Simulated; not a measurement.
**AlH2− (singlet): correlated methods under varied settings at distance Al1–H2 = 1.697 Å**

Aim: run AlH2− (singlet) at one geometry under a spread of methods and options, and see what each costs and gives.

Method: the settings change from run to run; program: unnamed code, Gaussian basis.

17 further runs of the same task are left out: 13 that didn't finish, 4 set aside as unsound or not needed.

### 1 What is computed

The geometry derives from a PBE0/def2-TZVPD stationary point (not a proven minimum). One bond is set to the value named and the two fragments are kept rigid.

3 atoms, charge -1, spin multiplicity 1.

Atoms are counted from 1 here; the program's logs count them from 0.

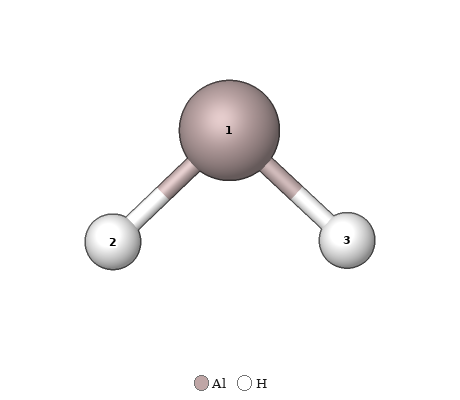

The structure; aluminium light grey, hydrogen white; atoms are numbered from 1 in the order of the file.

### 2 NEVPT4(SD)(2,7)/6-31++G**

The input, in.yaml:

```yaml
crystal:
  periodic: [false, false, false]
  atoms:
    - {symbol: Al, position_ang: [0.000000, -0.081048, 0.000000]}
    - {symbol: H, position_ang: [0.000000, 1.084792, -1.232881]}
    - {symbol: H, position_ang: [0.000000, 1.084792, 1.232880]}
basis:
  gaussian: {orbitals: "6-31++G**"}
total_charge: -1
hamiltonian: {pseudopotentials: {relativity: scalar}}
correlation: {method: fic_nevpt4_sd, electrons: outside_noble_gas, active_space: {window: {electrons: 2, orbitals: 7}}}
```

Started as:

```
> dft run in.yaml --threads 1 --pin off --events-out ev --progress --plain --max-ram 2393MiB
```

Output:

```text
Functional definition: HF
  name "HF"
  cite "Fock, Z. Phys. 61, 126 (1930) doi:10.1007/BF01340294"
  parent pbe
  exchange = exact_x
  correlation = 0
295 factors; integrals over basis functions are off by at most 7.1e-4 eV
mean field evaluation 1: about -6623.0007 eV, gradient 7.6e0 eV
mean field evaluation 2: about -6623.0029 eV, gradient 7.6e0 eV
mean field evaluation 4: about -6623.4993 eV, gradient 6.9e-1 eV
mean field evaluation 8: about -6623.5092 eV, gradient 2.1e-3 eV
mean field -6623.50920914 eV, -243.4094738602 hartree, gradient 4.3e-6 eV, S^2 0.000000; 0 other end points of the search recorded, 0 dependent functions left out; unrestricted orbitals would lower it
reference -6623.50920914 eV, -243.4094738602 hartree; 8, 8 occupied and 27, 27 virtual orbitals, 295 factors
state -6624.22838590 eV, -243.4359031184 hartree
state -6624.22838590 eV, -243.4359031184 hartree; corrected -6626.03023039 eV, -243.5021196823 hartree
Total energy: -6626.03023039 eV, -243.5021196823 hartree
Relativity: scalar
```

Run time: 3.9 s. Hardware: 1 thread of Arm Neoverse V1, shared host.

From the report: 17 determinants; active occupations 1.90, 0.06, 0.02, 0.02, 0.00, 0.00, 0.00.

### 3 MP2 on RHF/cc-pVTZ

The input, in.yaml:

```yaml
crystal:
  periodic: [false, false, false]
  atoms:
    - {symbol: Al, position_ang: [0.000000, -0.081048, 0.000000]}
    - {symbol: H, position_ang: [0.000000, 1.084792, -1.232881]}
    - {symbol: H, position_ang: [0.000000, 1.084792, 1.232880]}
basis:
  gaussian: {orbitals: cc-pVTZ}
total_charge: -1
magnetization: {spin_polarized: false}
correlation: {method: mp2, electrons: valence}
```

Launched as before.

Output:

```text
Functional definition: HF
  name "HF"
  cite "Fock, Z. Phys. 61, 126 (1930) doi:10.1007/BF01340294"
  parent pbe
  exchange = exact_x
  correlation = 0
367 factors; integrals over basis functions are off by at most 6.7e-4 eV
mean field evaluation 1: about -6612.7719 eV, gradient 8.1e0 eV
mean field evaluation 2: about -6612.7735 eV, gradient 8.1e0 eV
mean field evaluation 4: about -6613.2288 eV, gradient 7.5e-1 eV
mean field evaluation 8: about -6613.2323 eV, gradient 1.9e-3 eV
mean field -6613.23231806 eV, -243.0318050787 hartree, gradient 2.3e-6 eV, S^2 0.000000; 0 other end points of the search recorded, 0 dependent functions left out; unrestricted orbitals would lower it
mean field evaluation 16: about -6613.3812 eV, gradient 3.5e-1 eV
5 core orbitals not correlated: weight in the atoms' cores, before any rotation towards them, 1.000 or more for the frozen orbitals, at most 0.000 for the correlated occupied ones
reference -6613.23231806 eV, -243.0318050787 hartree; 3, 3 occupied and 54, 54 virtual orbitals, 367 factors
second order -2.62158475 eV of doubles, -0.00000000 eV of singles
Total energy: -6615.85390281 eV, -243.1281465414 hartree
```

It took 0.24 s on 1 thread of Arm Neoverse V1, shared host.

### 4 CCSDT(Q)/B on RHF/def2-TZVP

in.yaml, as its differences from that of step 3:

```diff
@@ -7,5 +7,6 @@
 basis:
-  gaussian: {orbitals: cc-pVTZ}
+  gaussian: {orbitals: def2-TZVP}
 total_charge: -1
 magnetization: {spin_polarized: false}
-correlation: {method: mp2, electrons: valence}
+correlation: {method: ccsdt_q_b, electrons: valence}
+accuracy: high
```

The command is unchanged.

Output (excerpt; [...] marks lines left out):

```text
Functional definition: HF
  name "HF"
  cite "Fock, Z. Phys. 61, 126 (1930) doi:10.1007/BF01340294"
  parent pbe
[...]
743 factors; integrals over basis functions are off by at most 3.8e-9 eV
[...]
mean field -6613.12247082 eV, -243.0277682672 hartree, gradient 2.3e-8 eV, S^2 0.000000; 0 other end points of the search recorded, 0 dependent functions left out; unrestricted orbitals would lower it
5 core orbitals not correlated: weight in the atoms' cores, before any rotation towards them, 1.000 or more for the frozen orbitals, at most 0.000 for the correlated occupied ones
reference -6613.12247082 eV, -243.0277682672 hartree; 3, 3 occupied and 41, 41 virtual orbitals, 743 factors
second order -2.41378382 eV of doubles, -0.00000000 eV of singles
cycle   1  -2.90463828 eV  change   -4.9e-1 eV  update   7.5e-2
[...]
cycle  24  -3.24431057 eV  change  -3.5e-10 eV  update  1.6e-10
perturbative correction -0.00322139 eV, -0.0001183840 hartree
Total energy: -6616.37000278 eV, -243.1471128655 hartree
```

Run time: 6.5 s. Hardware: 1 thread of Arm Neoverse V1, shared host.

From the report: correlation -3.2475 eV; T1 0.017; largest double amplitude 0.13.

### 5 NEVPT4(SD)(2,7)/6-31++G**

in.yaml, as its differences from that of step 4:

```diff
@@ -7,6 +7,5 @@
 basis:
-  gaussian: {orbitals: def2-TZVP}
+  gaussian: {orbitals: "6-31++G**"}
 total_charge: -1
-magnetization: {spin_polarized: false}
-correlation: {method: ccsdt_q_b, electrons: valence}
+correlation: {method: fic_nevpt4_sd, electrons: outside_noble_gas, active_space: {window: {electrons: 2, orbitals: 7}}}
 accuracy: high
```

Same command.

Output:

```text
Functional definition: HF
  name "HF"
  cite "Fock, Z. Phys. 61, 126 (1930) doi:10.1007/BF01340294"
  parent pbe
  exchange = exact_x
  correlation = 0
613 factors; integrals over basis functions are off by at most 3.3e-9 eV
mean field evaluation 1: about -6612.2219 eV, gradient 7.6e0 eV
mean field evaluation 2: about -6612.2246 eV, gradient 7.6e0 eV
mean field evaluation 4: about -6612.7221 eV, gradient 6.9e-1 eV
mean field evaluation 8: about -6612.7320 eV, gradient 2.2e-3 eV
mean field -6612.73202170 eV, -243.0134195266 hartree, gradient 7.8e-8 eV, S^2 0.000000; 0 other end points of the search recorded, 0 dependent functions left out; unrestricted orbitals would lower it
reference -6612.73202170 eV, -243.0134195266 hartree; 8, 8 occupied and 27, 27 virtual orbitals, 613 factors
state -6613.45097976 eV, -243.0398407480 hartree
state -6613.45097976 eV, -243.0398407480 hartree; corrected -6615.25126441 eV, -243.1059999887 hartree
Total energy: -6615.25126441 eV, -243.1059999887 hartree
```

It took 7.5 s on 1 thread of Arm Neoverse V1, shared host.

From the report: 17 determinants; active occupations 1.90, 0.06, 0.02, 0.02, 0.00, 0.00, 0.00.

### 6 CCSDTQ/STO-3G

The input, in.yaml:

```yaml
crystal:
  periodic: [false, false, false]
  atoms:
    - {symbol: Al, position_ang: [0.000000, -0.081048, 0.000000]}
    - {symbol: H, position_ang: [0.000000, 1.084792, -1.232881]}
    - {symbol: H, position_ang: [0.000000, 1.084792, 1.232880]}
basis:
  gaussian: {orbitals: STO-3G}
total_charge: -1
magnetization: {spin_polarized: true, initial_magnetization: 0}
hamiltonian: {xc: {name: PBE0}}
correlation: {method: ccsdtq, electrons: outside_noble_gas}
output: {forces: true}
```

The command is unchanged.

Output (excerpt; [...] marks lines left out):

```text
Functional definition: PBE0
  name "PBE0"
  cite "Adamo & Barone, J. Chem. Phys. 110, 6158 (1999) doi:10.1063/1.478522"
  cite "Perdew, Burke & Ernzerhof, Phys. Rev. Lett. 77, 3865 (1996) doi:10.1103/PhysRevLett.77.3865"
  parent pbe
[...]
163 factors; integrals over basis functions are off by at most 2.3e-8 eV
[...]
mean field -6537.80896906 eV, -240.2600481269 hartree, gradient 8.9e-6 eV, S^2 0.000000; 2 other end points of the search recorded, 0 dependent functions left out
5 core orbitals not correlated: weight in the atoms' cores, before any rotation towards them, 0.999 or more for the frozen orbitals, at most 0.000 for the correlated occupied ones
reference -6525.73532151 eV, -239.8163497633 hartree; 3, 3 occupied and 3, 3 virtual orbitals, 163 factors
second order -0.85591165 eV of doubles, -0.08606219 eV of singles
cycle   1  -1.16955115 eV  change   -2.3e-1 eV  update   4.9e-2
[...]
cycle  10  -1.31948774 eV  change    1.5e-7 eV  update   2.5e-7
[...]
Total energy: -6527.05480926 eV, -239.8648400435 hartree
Atom 0 at     0.000000    -0.081048     0.000000 Å, force    -0.000000     0.707766    -0.000000 eV/Å
Atom 1 at     0.000000     1.084792    -1.232881 Å, force     0.000000    -0.353883     0.773157 eV/Å
Atom 2 at     0.000000     1.084792     1.232880 Å, force     0.000000    -0.353883    -0.773157 eV/Å
Dipole moment:    -0.000000    -0.458028     0.000000 e Å
```

Run time: 35 s. Hardware: 1 thread of Arm Neoverse V1, shared host.

From the report: ⟨S²⟩ of the determinant 0.000 (pure singlet: 0.00); correlation -1.3195 eV; T1 0.010; largest double amplitude 0.12. The orbitals are Kohn-Sham ones, so correlation energy and T1 don't compare with those on Hartree-Fock orbitals.

### 7 All runs side by side

Where basis and cores are those of an earlier FCI/6-31++G** run (-6615.3216 eV), and the state is the same kind, the miss against it is given.

| level | correlated | functions | energy (eV) | from FCI (meV) | time |
| --- | --- | --- | --- | --- | --- |
| NEVPT4(SD)(2,7)/6-31++G** (relativity set) | outside noble gas | 35 | -6626.0302 |  | 3.9 s |
| MP2 on RHF/cc-pVTZ | valence | 62 | -6615.8539 |  | 0.24 s |
| CCSDT(Q)/B on RHF/def2-TZVP | valence | 49 | -6616.3700 |  | 6.5 s |
| NEVPT4(SD)(2,7)/6-31++G** | outside noble gas | 35 | -6615.2513 | 70.3 | 7.5 s |
| CCSDTQ/STO-3G (on PBE0 orbitals) | outside noble gas | 11 | -6527.0548 |  | 35 s |

### 8 Summary of results

| quantity | value |
| --- | --- |
| runs | 5 |
| quickest | MP2 on RHF/cc-pVTZ, 0.24 s |
| slowest | CCSDTQ/STO-3G (on PBE0 orbitals), 35 s |

**Reading.** Total energies in different bases, with other cores or another treatment of relativity can't be set against each other. CCSDTQ/STO-3G (on PBE0 orbitals) took 146 times as long as MP2 on RHF/cc-pVTZ; the jobs differ in more than the method.
